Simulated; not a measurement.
## Mg6NO6: geometry relaxation (part 1 of 3)

Mg6NO6 (slab, 26 atoms in the cell), computed with DFT PBE, scalar-relativistic, plane waves, PAW, PAW set soft_1, no spin polarisation.

The structure derives from an entry of the Crystallography Open Database. The input holds or restrains some coordinates. Forces given for the steps count only the free coordinates. Figures and captions count atoms from 1; the log counts them from 0 in places.

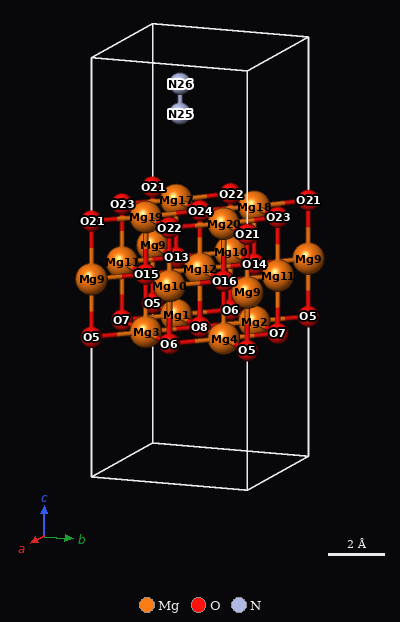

*The input geometry (ball-and-stick view of the cell of the calculation, with the vacuum cut short, seen slightly off an axis; atoms are numbered from 1 in the order of the input). An atom can appear more than once, as a periodic image.*

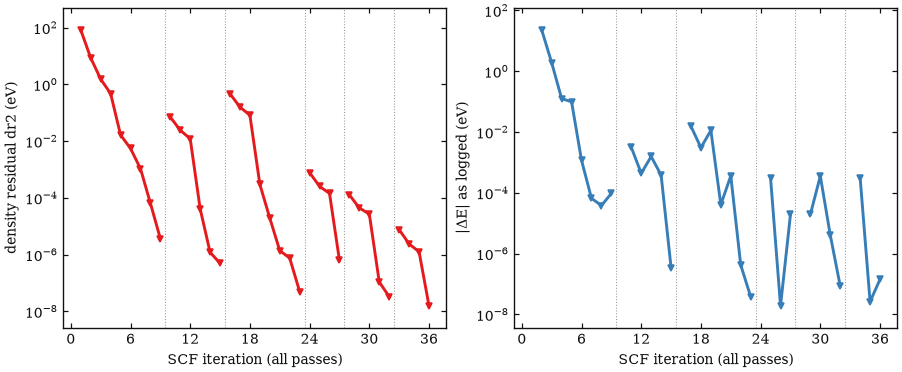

*Convergence of the self-consistent field: density residual dr2 and size of the energy change against the SCF iteration. The dotted lines part the SCF passes of the relaxation: geometry steps, rejected trials and re-solves on a re-selected basis.*

The 6 passes take 4 to 9 iterations each, 36 in all.

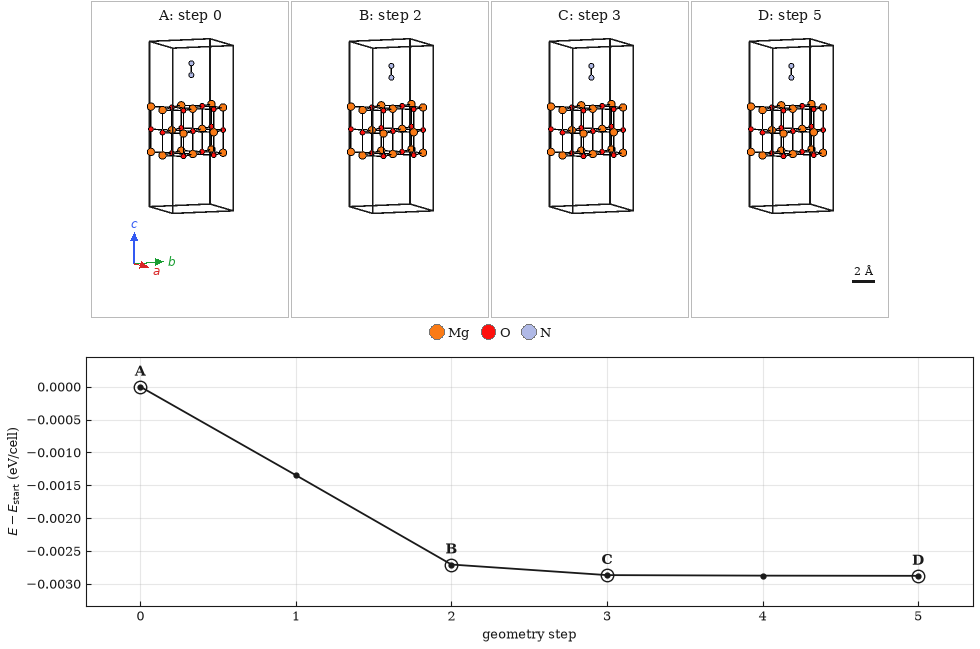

*Frames of the restrained relaxation (ball-and-stick view of the cell of the calculation, with the vacuum cut short (origin shifted), seen slightly off an axis) above the curves, on which the letters mark them (the first geometry is step 0 here and step 1 in the log).*

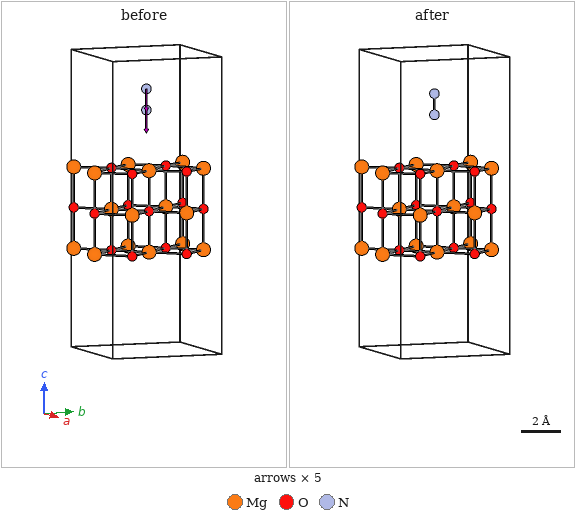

*Before (left) and after (right) the restrained relaxation, at one scale (ball-and-stick view of the cell of the calculation, with the vacuum cut short (origin shifted), seen slightly off an axis). The pink arrows give the displacements, magnified 5 times.*

The energy falls by 2.9 meV per cell of the calculation in 5 geometry steps. Largest force component: 0.32 eV/Å at the start, 0.00044 eV/Å at the end. The largest moves, 0.25 Å, are those of N25 and N26. Mg and O stay in place. The lattice vectors keep their values. (Atoms are counted from 1 in the order of the input.)

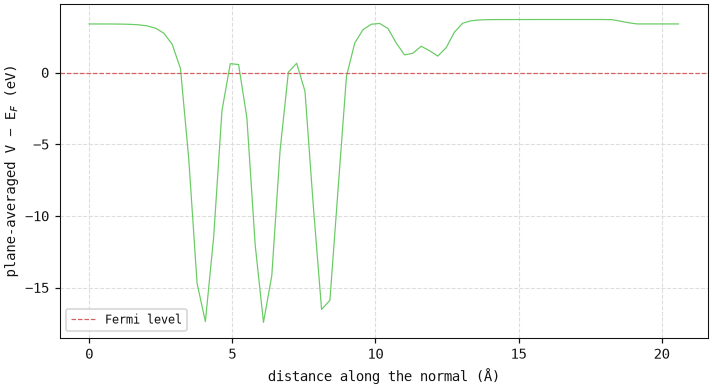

*Plane average of the electrostatic potential energy of an electron across the cell, from the Fermi level.*

The vacuum level lies 3.70 eV above the Fermi level on the upper side and 3.39 eV on the lower.

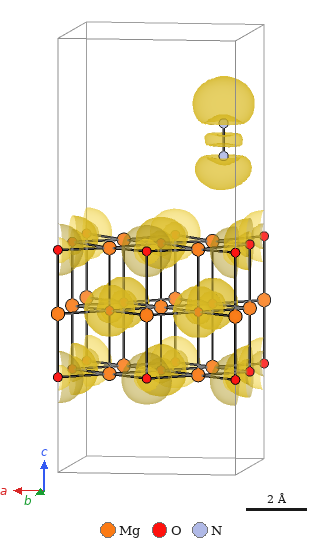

*Isosurface of the electron localisation function at 0.75 (yellow), seen at an oblique angle. Only the valence region is drawn (cores and ρ < 0.01 e/Å³ removed). Sticks mark near contacts.*

Values along the shortest contacts: N–N (1.10 Å): the ELF peaks at about 0.85 between the atoms (inside overlapping PAW spheres, so only a guide) (a multiple bond by its length, whose ELF region spreads away from the axis). Mg–O (2.11 Å): the ELF is about 0.35 at the midpoint. Core electrons are frozen (PAW), so the fields are smoothed inside the atomic spheres.

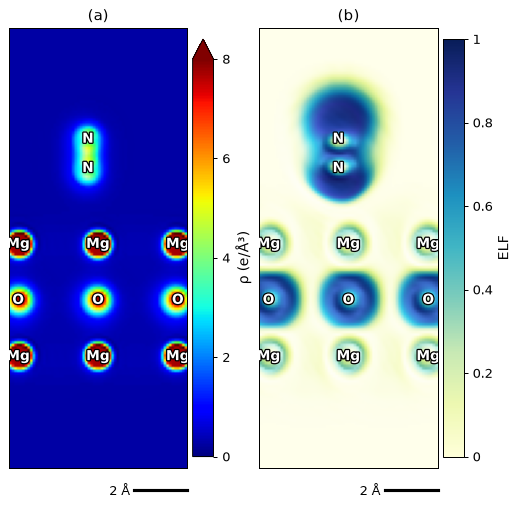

*(a) valence pseudo-density; (b) electron localisation function on the (010) plane of the calculation cell, a cut from vacuum to vacuum.*

The section cuts through Mg, O and N sites. N–N (1.10 Å): ρ at the midpoint is about 4.6 e/Å³; the ELF peaks at about 0.85 between the atoms (inside overlapping PAW spheres, so only a guide); a double or triple bond. Mg–O (2.11 Å): the density is about 0.33 e/Å³ at the midpoint; the ELF is about 0.35 at the midpoint. The density dies away to nearly zero in the vacuum.

The input and output of the run follow.

### Input
```yaml
crystal:
  lattice:
    - [6.0171792582, 0.0, 0.0]
    - [0.0, 6.0171792582, 0.0]
    - [0.0, 0.0, 20.8799623436]
  atoms:
    - { symbol: Mg, position: [0.25, 0.25, 0.1915712267] }
    - { symbol: Mg, position: [0.25, 0.75, 0.1915712267] }
    - { symbol: Mg, position: [0.75, 0.25, 0.1915712267] }
    - { symbol: Mg, position: [0.75, 0.75, 0.1915712267] }
    - { symbol: O, position: [0.0, 0.0, 0.1915712267] }
    - { symbol: O, position: [0.0, 0.5, 0.1915712267] }
    - { symbol: O, position: [0.5, 0.0, 0.1915712267] }
    - { symbol: O, position: [0.5, 0.5, 0.1915712267] }
    - { symbol: Mg, position: [0.0, 0.0, 0.2936999204] }
    - { symbol: Mg, position: [0.0, 0.5, 0.2936999204] }
    - { symbol: Mg, position: [0.5, 0.0, 0.2936999204] }
    - { symbol: Mg, position: [0.5, 0.5, 0.2936999204] }
    - { symbol: O, position: [0.25, 0.25, 0.293233662] }
    - { symbol: O, position: [0.25, 0.75, 0.293233662] }
    - { symbol: O, position: [0.75, 0.25, 0.293233662] }
    - { symbol: O, position: [0.75, 0.75, 0.293233662] }
    - { symbol: Mg, position: [0.25, 0.25, 0.3942063725] }
    - { symbol: Mg, position: [0.25, 0.75, 0.3942063725] }
    - { symbol: Mg, position: [0.75, 0.25, 0.3942063725] }
    - { symbol: Mg, position: [0.75, 0.75, 0.3942063725] }
    - { symbol: O, position: [0.0, 0.0, 0.3965506358] }
    - { symbol: O, position: [0.0, 0.5, 0.3965506358] }
    - { symbol: O, position: [0.5, 0.0, 0.3965506358] }
    - { symbol: O, position: [0.5, 0.5, 0.3965506358] }
    - { symbol: "N", position: [0.1875, 0.25, 0.5431026243] }
    - { symbol: "N", position: [0.1875, 0.25, 0.5957847116] }
basis:
  ecutwfc: 420
kpoints:
  mp_grid: { grid: [5, 5, 1] }
hamiltonian:
  xc: pbe
  pseudopotentials: { kind: paw, paw: { folder: soft_1 } }
scf:
  occupations: { method: gaussian, width: 0.05 }
output:
  forces: true
  eigenvalues: true
  write_density: true
  write_potential: true
  elf: true
  volumetric_format: npy
relax:
  adjacent_minimum: "off"
  f_tol: 0.025
  max_steps: 16
  constraints:
    - { sites: [0, 1, 2, 3, 4, 5, 6, 7, 8, 9, 10, 11, 12, 13, 14, 15, 16, 17, 18, 19, 20, 21, 22, 23] }
    - { sites: [24, 25], fix: xy }
efield:
  axis: 3
  dipole_correction: true
  ramp_width: 0.04
```

Run as:
```bash
dft run input.yaml --threads 8 --pin off --max-ram 22528MiB --backend cpu --events-out ev --progress --plain --runs-dir out
```

### What the program printed
```
Engine: dft, aarch64-unknown-linux-gnu
Pseudopotentials: kind: paw
Pseudopotential: Mg, paw, valence charge 10, recommended cutoff 420 eV (normal), [file]
Pseudopotential: O, paw, valence charge 6, recommended cutoff 420 eV (normal), [file]
Pseudopotential: N, paw, valence charge 5, recommended cutoff 420 eV (normal), [file]
Functional definition: PBE
  parameter kappa = 0.804
  parameter beta = 0.06672455060314922
  exchange = pbe_x(kappa = kappa, mu = beta*pi^2/3)
  correlation = pbe_c(beta = beta)
Crystal: 26 atoms, lattice volume = 755.989 Å³
Basis set: ecut = 420 eV, 14745 PW (Γ), exchange–correlation on 90×90×288 points (8 copies of the dense FFT grid, shifted against one another)
Bands: 127, of which v1, the nominal top of the filled ones, is band 101 counted from 1 (100 counted from 0)
Symmetry: 2 space group operations
Space group: Pm (ITA 6), of the structure as read, at distance tolerance 9.1e-5 Å
k-points: 9 of 25 (time reversal used)
Non-local potential: Mg, projectors of the file, l = 0: 3, l = 1: 2, l = 2: 1
Non-local potential: O, projectors of the file, l = 0: 2, l = 1: 2, l = 2: 1
Non-local potential: N, projectors of the file, l = 0: 2, l = 1: 2, l = 2: 1
PAW form: soft (Blöchl's): semilocal exchange-correlation on the pseudo side does not see the compensation charge
PAW one-centre angular grid: Mg, 110 points (default); XC on 64 Gauss nodes
PAW one-centre angular grid: O, 110 points (default); XC on 64 Gauss nodes
PAW one-centre angular grid: N, 110 points (default); XC on 64 Gauss nodes
Initial density: superposition of atomic densities (neutral atoms: chi_scale 0, normalization atom)
Initial wavefunctions: pseudopotential atomic-orbital guess
Functional: x = pbe(κ = 0.804, μ = 0.2195149727645171), c = pbe(β = 0.06672455060314922)
SCF iter   1: F=—  HF=-30718.617773 eV  |F-HF|=—  |Δ(HF+E_count)|=         —  Δρ=9.81e-2  dr2=8.31e1  ethr=3.10e-3  p=0.000 e·Å  D=2.22e-6 V/Å  ΔV_dip=-0.00 eV  dr2_dipole=5.54e-3  V_vac-E_F(+/−)=9.22/9.22 eV  ⟨swp⟩=8.3  Hψ=5582  notcnv=0  defer=58
efield: sawtooth ramp at fractional position 0.8737 (placed from the atoms, in the widest stretch of the axis that holds none; the zero of the levels goes with the place), width 0.0400; the density the first Hamiltonian is built on has a dipole p = 0.000 e·Å; the dipole correction subtracts the counter field D = 2.22e-6 V/Å, which shifts the + side's vacuum level by -0.00 eV against the − side's; the planar-averaged density in the ramp window peaks in size at 2.6e-5 e/Å³
preconditioner: auto → Resta (q_TF=auto, 2.190 Å⁻¹)  ε∞=1.8  [insulator: Δε(μ)=6.584 eV  Ē_g=15.965 eV  σ=0.050 eV  W_gap=1.00  n_scr=130 (ndim 8)  ℏωp=13.9 eV  f_vac=0.567  D(μ)=0.00/eV (n_scr^D=0)  ε∞_Penn≈1.8  vacuum switching on, ρ_ref=1.8e-2 e/Å³]
SCF iter   2: F=—  HF=-30695.835448 eV  |F-HF|=—  |Δ(HF+E_count)|=    2.28e1  Δρ=5.05e-2  dr2=8.64e0  ethr=3.10e-3  p=-0.082 e·Å  D=-1.97e-2 V/Å  ΔV_dip=0.41 eV  dr2_dipole=1.43e-3  V_vac-E_F(+/−)=4.53/4.12 eV  ⟨swp⟩=3.9  Hψ=2199  notcnv=0  defer=189
SCF iter   3: F=—  HF=-30693.919030 eV  |F-HF|=—  |Δ(HF+E_count)|=    1.92e0  Δρ=1.58e-2  dr2=1.54e0  ethr=3.10e-3  p=-0.058 e·Å  D=-1.39e-2 V/Å  ΔV_dip=0.29 eV  dr2_dipole=3.07e-6  V_vac-E_F(+/−)=4.58/4.29 eV  ⟨swp⟩=2.4  Hψ=1819  notcnv=0  defer=185
SCF iter   4: F=—  HF=-30693.792614 eV  |F-HF|=—  |Δ(HF+E_count)|=   1.26e-1  Δρ=9.02e-3  dr2=4.78e-1  ethr=7.63e-4  p=-0.067 e·Å  D=-1.61e-2 V/Å  ΔV_dip=0.34 eV  dr2_dipole=1.41e-5  V_vac-E_F(+/−)=3.69/3.36 eV  ⟨swp⟩=2.8  Hψ=1833  notcnv=0  defer=183
SCF iter   5: F=—  HF=-30693.693725 eV  |F-HF|=—  |Δ(HF+E_count)|=   9.89e-2  Δρ=1.38e-3  dr2=1.66e-2  ethr=2.37e-4  p=-0.070 e·Å  D=-1.66e-2 V/Å  ΔV_dip=0.35 eV  dr2_dipole=4.07e-5  V_vac-E_F(+/−)=3.64/3.29 eV  ⟨swp⟩=2.0  Hψ=1811  notcnv=0  defer=186
SCF iter   6: F=—  HF=-30693.694901 eV  |F-HF|=—  |Δ(HF+E_count)|=   1.18e-3  Δρ=7.41e-4  dr2=5.54e-3  ethr=8.22e-6  p=-0.059 e·Å  D=-1.42e-2 V/Å  ΔV_dip=0.30 eV  dr2_dipole=8.99e-5  V_vac-E_F(+/−)=3.70/3.40 eV  ⟨swp⟩=2.4  Hψ=1486  notcnv=0  defer=186
SCF iter   7: F=—  HF=-30693.694835 eV  |F-HF|=—  |Δ(HF+E_count)|=   6.61e-5  Δρ=3.35e-4  dr2=1.08e-3  ethr=2.74e-6  p=-0.068 e·Å  D=-1.62e-2 V/Å  ΔV_dip=0.34 eV  dr2_dipole=5.01e-6  V_vac-E_F(+/−)=3.71/3.37 eV  ⟨swp⟩=2.0  Hψ=1631  notcnv=0  defer=186
SCF iter   8: F=—  HF=-30693.694797 eV  |F-HF|=—  |Δ(HF+E_count)|=   3.83e-5  Δρ=1.39e-4  dr2=6.50e-5  ethr=5.35e-7  p=-0.066 e·Å  D=-1.58e-2 V/Å  ΔV_dip=0.33 eV  dr2_dipole=2.28e-7  V_vac-E_F(+/−)=3.69/3.36 eV  ⟨swp⟩=2.0  Hψ=1418  notcnv=0  defer=186
SCF iter   9: F=-30693.694895 eV  HF=-30693.694893 eV  |F-HF|=2.29e-6  |Δ(HF+E_count)|=   9.60e-5  Δρ=2.93e-5  dr2=3.66e-6  ethr=7.74e-9  p=-0.066 e·Å  D=-1.59e-2 V/Å  ΔV_dip=0.33 eV  dr2_dipole=2.12e-9  V_vac-E_F(+/−)=3.69/3.36 eV  ⟨swp⟩=30.0  Hψ=14771  notcnv=0
SCF 1 converged in 9 iterations: F = -30693.694895 eV  dr2 = 3.66e-6
  greatest PAW one-centre occupation: 1.000 electrons in one spin orbital (limit 2), on the Mg atom at site 9 (counted from 0), in its partial waves of l = 0
relax step   1: F+E_penalty+E_count = -30693.69489517 eV  Δ(F+E_penalty+E_count) = +0.000e0 eV  max|allowed force component| = 3.241e-1 eV/Å  Δτ_max = 0.0000 Å  (9 SCF iters, dr2 threshold 1.56e-5 eV, accepted)
Initial density: handed on by an earlier stage of this run
Initial wavefunctions: those handed on with the density
iter 1 solved again at ethr=3.37e-5 eV; its pass at ethr=3.10e-3 eV (dr2=6.81e-2 eV) is discarded
SCF iter   1: F=—  HF=-30693.701035 eV  |F-HF|=—  |Δ(HF+E_count)|=         —  Δρ=6.57e-3  dr2=7.06e-2  ethr=3.37e-5  p=-0.066 e·Å  D=-1.59e-2 V/Å  ΔV_dip=0.33 eV  dr2_dipole=1.76e-4  V_vac-E_F(+/−)=3.69/3.36 eV  ⟨swp⟩=2.0  Hψ=3854  notcnv=0  defer=149
efield: sawtooth ramp at fractional position 0.8737 (handed on by an earlier solve), width 0.0400; the density the first Hamiltonian is built on has a dipole p = -0.066 e·Å; the dipole correction subtracts the counter field D = -1.59e-2 V/Å, which shifts the + side's vacuum level by +0.33 eV against the − side's; the planar-averaged density in the ramp window peaks in size at 2.2e-5 e/Å³
preconditioner: auto → Resta (q_TF=auto, 2.190 Å⁻¹)  ε∞=2.3  [insulator: Δε(μ)=3.013 eV  Ē_g=12.176 eV  σ=0.050 eV  W_gap=1.00  n_scr=130 (ndim 8)  ℏωp=13.8 eV  f_vac=0.604  D(μ)=0.00/eV (n_scr^D=0)  ε∞_Penn≈2.3  vacuum switching on, ρ_ref=1.1e-2 e/Å³]
SCF iter   2: F=—  HF=-30693.697866 eV  |F-HF|=—  |Δ(HF+E_count)|=   3.17e-3  Δρ=3.25e-3  dr2=2.43e-2  ethr=3.37e-5  p=-0.050 e·Å  D=-1.19e-2 V/Å  ΔV_dip=0.25 eV  dr2_dipole=3.03e-4  V_vac-E_F(+/−)=3.65/3.40 eV  ⟨swp⟩=2.0  Hψ=1472  notcnv=0  defer=149
SCF iter   3: F=—  HF=-30693.697428 eV  |F-HF|=—  |Δ(HF+E_count)|=   4.38e-4  Δρ=1.82e-3  dr2=1.22e-2  ethr=1.20e-5  p=-0.072 e·Å  D=-1.72e-2 V/Å  ΔV_dip=0.36 eV  dr2_dipole=1.74e-4  V_vac-E_F(+/−)=3.72/3.36 eV  ⟨swp⟩=2.0  Hψ=1472  notcnv=0  defer=149
SCF iter   4: F=—  HF=-30693.695858 eV  |F-HF|=—  |Δ(HF+E_count)|=   1.57e-3  Δρ=1.27e-4  dr2=4.13e-5  ethr=6.03e-6  p=-0.065 e·Å  D=-1.55e-2 V/Å  ΔV_dip=0.32 eV  dr2_dipole=7.61e-9  V_vac-E_F(+/−)=3.70/3.38 eV  ⟨swp⟩=2.0  Hψ=1452  notcnv=0  defer=149
SCF iter   5: F=—  HF=-30693.696241 eV  |F-HF|=—  |Δ(HF+E_count)|=   3.83e-4  Δρ=1.65e-5  dr2=1.21e-6  ethr=3.25e-9  p=-0.065 e·Å  D=-1.56e-2 V/Å  ΔV_dip=0.33 eV  dr2_dipole=7.20e-9  V_vac-E_F(+/−)=3.70/3.38 eV  ⟨swp⟩=21.7  Hψ=12322  notcnv=0
SCF iter   6: F=-30693.696241 eV  HF=-30693.696241 eV  |F-HF|=3.13e-7  |Δ(HF+E_count)|=   3.48e-7  Δρ=9.50e-6  dr2=4.93e-7  ethr=6.00e-10  p=-0.065 e·Å  D=-1.56e-2 V/Å  ΔV_dip=0.33 eV  dr2_dipole=4.68e-10  V_vac-E_F(+/−)=3.70/3.38 eV  ⟨swp⟩=12.1  Hψ=8764  notcnv=0
SCF 2 converged in 6 iterations: F = -30693.696241 eV  dr2 = 4.93e-7
relax step   2: F+E_penalty+E_count = -30693.69624085 eV  Δ(F+E_penalty+E_count) = -1.346e-3 eV  max|allowed force component| = 3.304e-2 eV/Å  Δτ_max = 0.0661 Å  (6 SCF iters, dr2 threshold 6.57e-6 eV, accepted)
```

Timing: the PBE relaxation behind this (26 atoms in its input) took 2.6 min of wall time on 8 threads of Arm Neoverse N1, with a peak memory of 3.5 GiB. The host was shared, and the program was a development build.
